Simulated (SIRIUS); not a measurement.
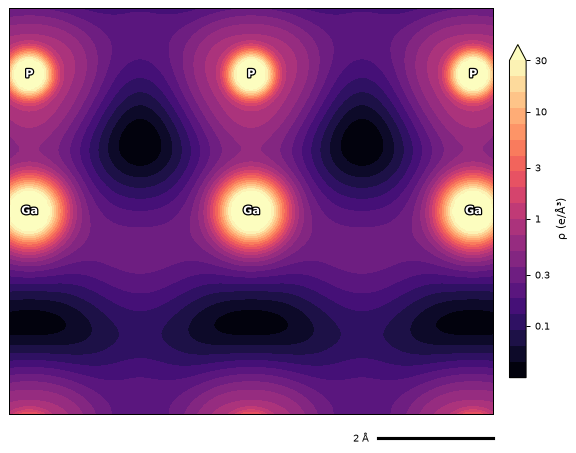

Figure. GaP. Total electron density on the (010) plane of the conventional cell.

Space group P6₃mc; a structure from a database of computed crystals, not necessarily the ambient phase.

All numbers below come from SIRIUS, Kohn-Sham DFT of a periodic cell, PBEsol, all-electron FP-LAPW.

The calculation treats all electrons.

```cif
data_structure
_symmetry_space_group_name_H-M 'P 1'
_symmetry_Int_Tables_number 1
_cell_length_a 3.8417
_cell_length_b 3.8417
_cell_length_c 6.3329
_cell_angle_alpha 90.000
_cell_angle_beta 90.000
_cell_angle_gamma 120.000
_cell_volume 80.94
loop_
_atom_site_label
_atom_site_type_symbol
_atom_site_fract_x
_atom_site_fract_y
_atom_site_fract_z
_atom_site_occupancy
Ga1 Ga 0.33333 0.66667 0.00005 1
Ga2 Ga 0.66667 0.33333 0.50005 1
P1 P 0.33333 0.66667 0.37395 1
P2 P 0.66667 0.33333 0.87395 1
```

Question: What does the map show?

Answer: The section cuts through Ga and P sites. Ga–P (2.37 Å): ρ is about 0.54 e/Å³ halfway. Between the atoms the lowest density in this plane is 0.03 e/Å³.

Question: Metal or insulator at this level of theory?

Answer: It is gapped, with a Kohn–Sham gap of 1.3 eV on the k-point mesh (the band edges may lie off the mesh, which would make the gap smaller).

Time and hardware: a run of the PBEsol single point behind this (4 atoms in its input) took 97 s of wall time on one thread of AMD EPYC 9R45 (Zen 5). The host was shared with other jobs.
